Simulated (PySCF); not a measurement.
# C₂H₂F₂O₂: NMR shifts at several levels of theory, part 1 of 2

Aim: compute the NMR shifts of C₂H₂F₂O₂ (`O=C(O)C(F)F`) at several levels, and see how far they spread and what each costs.

Programs: PySCF 2.14.0, with density-fitted response routines of our own. Each step states its level of theory. These are calculated values for one molecule in the gas phase, unless marked as measured. Atoms count from 0, in the outputs and in this text.

**Experimental background.**

Wikipedia, Fluorine-19 nuclear magnetic resonance spectroscopy reports: ¹⁹F shift of F4, F5 against CFCl3 (phase not stated) -127 ppm.

The results are compared with them further down.

### 1 The molecule as given

8 atoms, charge 0, multiplicity 1; geometry from: MMFF94s. The atoms were then displaced at random by about 0.03 Å, so the start is not that level's minimum.

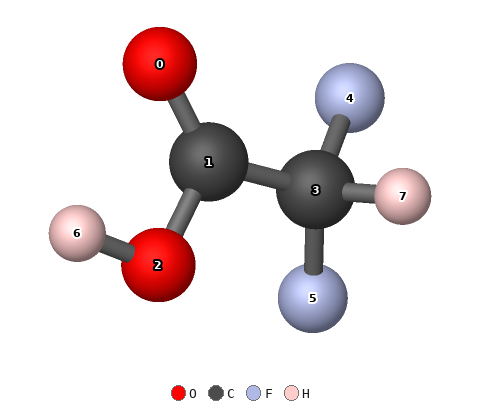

As it starts; oxygen red, carbon dark grey, fluorine light blue, hydrogen pink, atoms numbered.

### 2 Relaxing the molecule at PBE0-D3(BJ)/def2-SVP

The job: settings as JSON, then the geometry in Å.

```
{"job": {"xc": "PBE0", "basis": "def2-SVP", "d3": "d3bj", "grid": 1, "shake": 0.03, "kind": "geom"}, "charge": 0, "multiplicity": 1}
O      0.991230     1.369000    -0.299900
C      0.495490     0.306440    -0.085210
O      1.336220    -0.702180     0.041000
C     -0.840790    -0.108710    -0.002810
F     -1.780960     0.881180     0.340070
F     -1.155160    -1.095700     0.911650
H      2.304300    -0.271100    -0.000920
H     -1.212080    -0.464600    -0.987590
```

Run with:

```sh
$ OMP_NUM_THREADS=1 python probes_run.py task.json out
```

One launch serves the whole session: the jobs run in the order shown.

Output:

```text
step   0  E = -426.76429759  max force = 0.156683
step   1  E = -426.79575755  max force = 0.026175
step   2  E = -426.79647384  max force = 0.018822
step   3  E = -426.79821883  max force = 0.009247
step   4  E = -426.79835370  max force = 0.004773
step   5  E = -426.79840342  max force = 0.001078
step   6  E = -426.79841324  max force = 0.000420
optimisation converged
```

It took 18 s on 1 thread of Arm Neoverse V1, shared host; peak memory 0.37 GiB.

Relaxation path:

```csv
step,energy from step 0 (eV),largest force component (eV/Å)
0,0.0000,8.0570
1,-0.8561,1.3460
2,-0.8756,0.9679
3,-0.9230,0.4755
4,-0.9267,0.2454
5,-0.9281,0.0554
6,-0.9283,0.0216
```

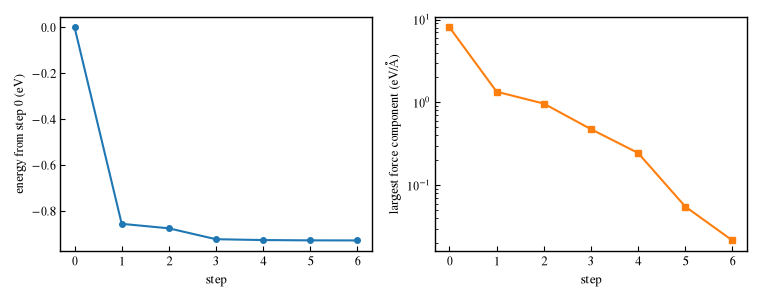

Energy and force, step by step.

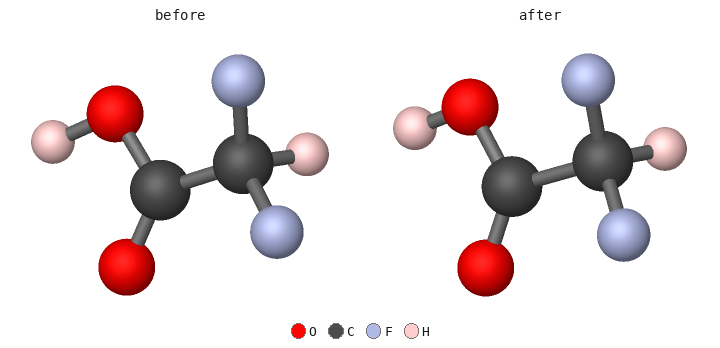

Before and after, at one scale.

Close pairs (by a distance rule), those that changed most:

```
 bond  before (Å)  after (Å)  change (Å)
C1–C3       1.402      1.531      +0.129
O2–H6       1.061      0.970      -0.090
C3–F4       1.408      1.337      -0.071
C3–F5       1.382      1.344      -0.038
C1–O2       1.319      1.329      +0.010
C3–H7       1.111      1.107      -0.004
O0–C1       1.192      1.196      +0.004
```

The final coordinates are the input of the step that follows.

```csv
at the end point,value
point group (found at 0.08 Å tolerance),C1
"rotational constants (GHz, main isotopes)","5.535, 3.453, 2.223"
dipole moment (D),2.38
```

### 3 Nuclear shieldings: PBE0/STO-3G

The job: settings as JSON, then the geometry in Å.

```
{"job": {"kind": "nmr", "xc": "PBE0", "basis": "STO-3G", "pop": true}, "charge": 0, "multiplicity": 1}
O      0.914082     1.430778    -0.291649
C      0.550992     0.311025    -0.081170
O      1.347965    -0.745591     0.041511
C     -0.922303    -0.095590     0.007880
F     -1.651416     0.977583     0.328831
F     -1.094953    -1.047395     0.940785
H      2.258897    -0.428336    -0.061611
H     -1.265015    -0.488144    -0.968286
```

Method: GIAO PBE0/STO-3G NMR shielding, non-relativistic, gas phase.

Output:

```text
coarse grid: 7760 points
cycle   1  E = -420.9531568968  dE =  1.445e+00  |g| = 9.540e-01  |ddm| = 3.889e+00
cycle   2  E = -420.4924206995  dE =  4.607e-01  |g| = 1.742e+00  |ddm| = 2.996e+00
cycle   3  E = -421.2044430205  dE = -7.120e-01  |g| = 3.791e-01  |ddm| = 2.064e+00
cycle   4  E = -421.2436805771  dE = -3.924e-02  |g| = 1.023e-01  |ddm| = 5.777e-01
cycle   5  E = -421.2467297609  dE = -3.049e-03  |g| = 8.435e-03  |ddm| = 1.274e-01
cycle   6  E = -421.2467487151  dE = -1.895e-05  |g| = 2.196e-03  |ddm| = 1.142e-02
cycle   7  E = -421.2467500910  dE = -1.376e-06  |g| = 5.368e-04  |ddm| = 3.144e-03
final grid: 78784 points
cycle   8  E = -421.1931567117  dE =  1.377e-08  |g| = 6.896e-03  |ddm| = 1.578e-02
cycle   9  E = -421.1931343287  dE =  2.238e-05  |g| = 1.146e-02  |ddm| = 1.962e-02
cycle  10  E = -421.1931685626  dE = -3.423e-05  |g| = 1.807e-03  |ddm| = 1.353e-02
cycle  11  E = -421.1931695577  dE = -9.951e-07  |g| = 8.070e-05  |ddm| = 2.400e-03
cycle  12  E = -421.1931695595  dE = -1.828e-09  |g| = 2.072e-05  |ddm| = 1.184e-04
cycle  13  E = -421.1931695596  dE = -1.335e-10  |g| = 3.513e-06  |ddm| = 3.232e-05
converged SCF energy = -421.1931695596

GIAO shielding tensors (ppm)
atom      isotropic    diamagn.    paramagn.     s11        s22        s33       span
  0 O      -54.049     384.148    -438.197   -430.035   -145.400    413.288    843.324
  1 C      121.404     258.585    -137.181     36.494    156.732    170.986    134.492
  2 O      218.873     377.124    -158.251     75.705    286.357    294.556    218.851
  3 C      153.683     251.243     -97.560    119.349    158.036    183.664     64.315
  4 F      424.693     452.738     -28.045    372.087    423.362    478.630    106.543
  5 F      419.135     453.190     -34.054    377.011    404.429    475.965     98.954
  6 H       26.991      28.965      -1.975     20.996     25.689     34.287     13.291
  7 H       28.908      29.594      -0.686     25.970     26.508     34.248      8.278
```

Wall time 1.9 s (1 thread of Arm Neoverse V1, shared host); peak memory 0.37 GiB.

The references, computed at this level on geometries of the same kind, shield at (ppm): ¹H TMS 32.60, ¹³C TMS 234.7, ¹⁹F CFCl3 304.4, ¹⁷O H2O 341.7. Their shielding less the atom's gives the shift. The references are single molecules in the gas phase, so shifts against H2O, NH3, PH3, H3PO4 or CFCl3 are not on the usual liquid scales and can be off by tens of ppm. Atoms listed in one row are averaged.

```
 atoms                                           environment  σ (ppm)  δ (ppm)  measured
    C1                                carboxylic acid carbon    121.4    113.3         –
    C3                 sp3 CH bonded to 2 F, α to a carbonyl    153.7     81.0         –
    H6                   hydrogen on an acid hydroxyl oxygen    26.99     5.61         –
    H7  hydrogen on an sp3 CH bonded to 2 F, α to a carbonyl    28.91     3.70         –
    O0                                       carbonyl oxygen    -54.0    395.8         –
    O2                                  acid hydroxyl oxygen    218.9    122.8         –
F4, F5                               fluorine of a CF2 group    421.9   -117.5    -127.0
```

Measured data from: Wikipedia, Fluorine-19 nuclear magnetic resonance spectroscopy, against CFCl3.

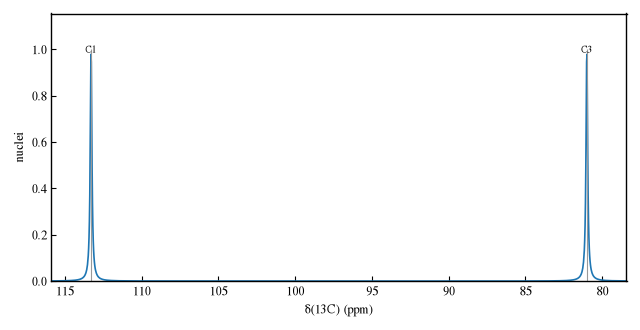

¹³C lines at the computed shifts, without couplings. Lines are broadened to a width of 0.13 ppm (Lorentzian).

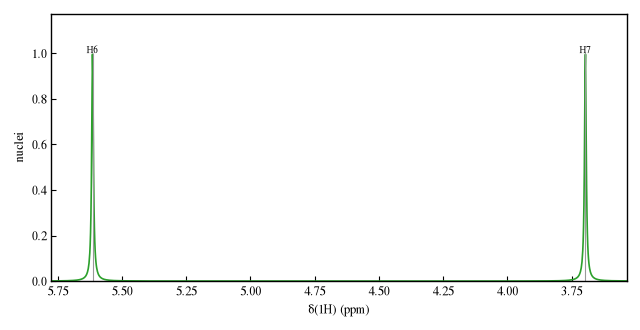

¹H lines at the computed shifts, without couplings. Lines are broadened to a width of 0.01 ppm (Lorentzian).

The run also stored atomic charges by several schemes (e):

| atoms | Mulliken | IAO | Hirshfeld | ESP fit |
| --- | --- | --- | --- | --- |
| O0 | -0.23 | -0.24 | -0.20 | -0.39 |
| C1 | 0.22 | 0.24 | 0.14 | 0.57 |
| O2 | -0.25 | -0.28 | -0.12 | -0.51 |
| C3 | 0.14 | 0.15 | 0.16 | 0.15 |
| F4, F5 | -0.10 | -0.13 | -0.07 | -0.11 |

Mulliken charges:

```
atom  value (e)
  O0      -0.23
  C1       0.22
  O2      -0.25
  C3       0.14
  F4      -0.10
  F5      -0.10
  H6       0.24
  H7       0.08
```

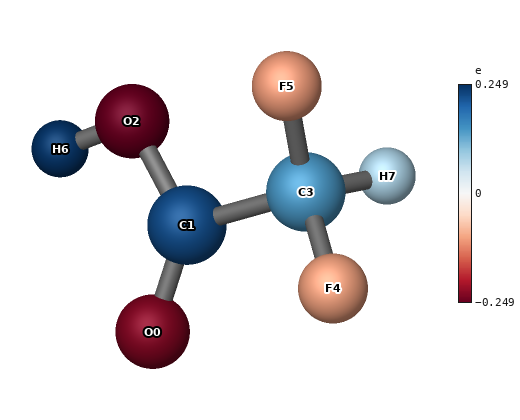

Mulliken charges, as colours on the atoms.

Mayer bond orders: O0–C1 1.89, C1–O2 1.09, C1–C3 0.85, C3–F4 1.02, C3–F5 1.01.

### 4 Shielding tensors: PBE0/6-31G

Settings changed since step 3:

```diff
@@ -1,2 +1,2 @@
-{"job": {"kind": "nmr", "xc": "PBE0", "basis": "STO-3G", "pop": true}, "charge": 0, "multiplicity": 1}
+{"job": {"kind": "nmr", "xc": "PBE0", "basis": "6-31G", "pop": true}, "charge": 0, "multiplicity": 1}
 O      0.914082     1.430778    -0.291649
```

Method: GIAO PBE0/6-31G NMR shielding, non-relativistic, gas phase.

Output:

```text
coarse grid: 7760 points
cycle   1  E = -426.7312053576  dE =  1.330e+00  |g| = 1.126e+00  |ddm| = 2.998e+00
cycle   2  E = -426.1108347883  dE =  6.204e-01  |g| = 2.146e+00  |ddm| = 2.991e+00
cycle   3  E = -426.9671662311  dE = -8.563e-01  |g| = 3.696e-01  |ddm| = 2.136e+00
cycle   4  E = -426.9921290128  dE = -2.496e-02  |g| = 9.322e-02  |ddm| = 3.606e-01
cycle   5  E = -426.9936980060  dE = -1.569e-03  |g| = 1.597e-02  |ddm| = 7.509e-02
cycle   6  E = -426.9937568731  dE = -5.887e-05  |g| = 4.203e-03  |ddm| = 1.758e-02
cycle   7  E = -426.9937600591  dE = -3.186e-06  |g| = 1.640e-03  |ddm| = 4.561e-03
final grid: 78784 points
cycle   8  E = -426.9702121831  dE = -3.019e-06  |g| = 1.017e-02  |ddm| = 1.561e-02
cycle   9  E = -426.9701684146  dE =  4.377e-05  |g| = 1.822e-02  |ddm| = 2.224e-02
cycle  10  E = -426.9702308547  dE = -6.244e-05  |g| = 2.491e-03  |ddm| = 1.540e-02
cycle  11  E = -426.9702320497  dE = -1.195e-06  |g| = 1.071e-04  |ddm| = 1.920e-03
cycle  12  E = -426.9702320516  dE = -1.842e-09  |g| = 5.918e-05  |ddm| = 1.627e-04
cycle  13  E = -426.9702320524  dE = -8.544e-10  |g| = 9.678e-06  |ddm| = 6.305e-05
converged SCF energy = -426.9702320524

GIAO shielding tensors (ppm)
atom      isotropic    diamagn.    paramagn.     s11        s22        s33       span
  0 O     -101.609     395.278    -496.887   -365.130   -251.738    312.041    677.171
  1 C       38.288     251.390    -213.102    -60.152     77.277     97.739    157.891
  2 O      135.256     393.838    -258.582    -31.490    189.394    247.865    279.355
  3 C       91.558     240.503    -148.945     67.778     93.160    113.735     45.957
  4 F      334.589     469.791    -135.202    235.518    355.552    412.698    177.179
  5 F      330.542     470.669    -140.127    219.376    357.931    414.320    194.944
  6 H       26.979      29.488      -2.510     21.206     25.480     34.250     13.044
  7 H       26.568      26.271       0.297     23.565     25.644     30.495      6.930
```

It took 3.6 s on 1 thread of Arm Neoverse V1, shared host; peak memory 0.37 GiB.

In short: δ C1 161.2, C3 108.0, O0 420.1, O2 183.2, H7 6.04, H6 5.63 ppm.

### 5 Nuclear shieldings: PBE0/6-31G*

Settings changed since step 4:

```diff
@@ -1,2 +1,2 @@
-{"job": {"kind": "nmr", "xc": "PBE0", "basis": "6-31G", "pop": true}, "charge": 0, "multiplicity": 1}
+{"job": {"kind": "nmr", "xc": "PBE0", "basis": "6-31G*", "pop": true}, "charge": 0, "multiplicity": 1}
 O      0.914082     1.430778    -0.291649
```

With the program's defaults for keys left out, this is: GIAO PBE0/6-31G* NMR shielding, non-relativistic, gas phase.

Output:

```text
coarse grid: 7760 points
cycle   1  E = -426.8958720826  dE =  1.155e+00  |g| = 1.118e+00  |ddm| = 2.890e+00
cycle   2  E = -426.3885302619  dE =  5.073e-01  |g| = 2.013e+00  |ddm| = 2.068e+00
cycle   3  E = -427.1076944478  dE = -7.192e-01  |g| = 3.121e-01  |ddm| = 1.497e+00
cycle   4  E = -427.1245884544  dE = -1.689e-02  |g| = 1.020e-01  |ddm| = 2.801e-01
cycle   5  E = -427.1264681056  dE = -1.880e-03  |g| = 1.670e-02  |ddm| = 7.622e-02
cycle   6  E = -427.1265305474  dE = -6.244e-05  |g| = 3.468e-03  |ddm| = 1.661e-02
cycle   7  E = -427.1265328547  dE = -2.307e-06  |g| = 9.742e-04  |ddm| = 3.040e-03
final grid: 78784 points
cycle   8  E = -427.1025862563  dE = -9.633e-06  |g| = 9.907e-03  |ddm| = 1.517e-02
cycle   9  E = -427.1025504482  dE =  3.581e-05  |g| = 1.716e-02  |ddm| = 1.677e-02
cycle  10  E = -427.1026036272  dE = -5.318e-05  |g| = 1.958e-03  |ddm| = 1.122e-02
cycle  11  E = -427.1026043547  dE = -7.275e-07  |g| = 1.658e-04  |ddm| = 1.403e-03
cycle  12  E = -427.1026043594  dE = -4.772e-09  |g| = 5.388e-05  |ddm| = 1.618e-04
cycle  13  E = -427.1026043600  dE = -6.205e-10  |g| = 1.526e-05  |ddm| = 5.465e-05
converged SCF energy = -427.1026043600

GIAO shielding tensors (ppm)
atom      isotropic    diamagn.    paramagn.     s11        s22        s33       span
  0 O      -58.070     397.833    -455.903   -285.926   -197.676    309.393    595.319
  1 C       39.414     249.471    -210.057    -52.057     77.119     93.181    145.238
  2 O      153.189     393.487    -240.298      6.125    197.713    255.729    249.604
  3 C       89.303     240.476    -151.173     66.959     90.102    110.846     43.888
  4 F      340.531     468.492    -127.961    245.473    356.674    419.447    173.973
  5 F      340.007     469.777    -129.770    235.232    360.844    423.944    188.713
  6 H       26.497      27.569      -1.073     21.558     23.965     33.968     12.410
  7 H       26.114      26.536      -0.422     23.120     25.887     29.336      6.216
```

Run time: 5 s. Hardware: 1 thread of Arm Neoverse V1, shared host; peak memory 0.45 GiB.

In short: δ C1 154.7, C3 104.8, O0 382.2, O2 171.0, H7 5.85, H6 5.47 ppm.

(Continued in part 2 of 2.)
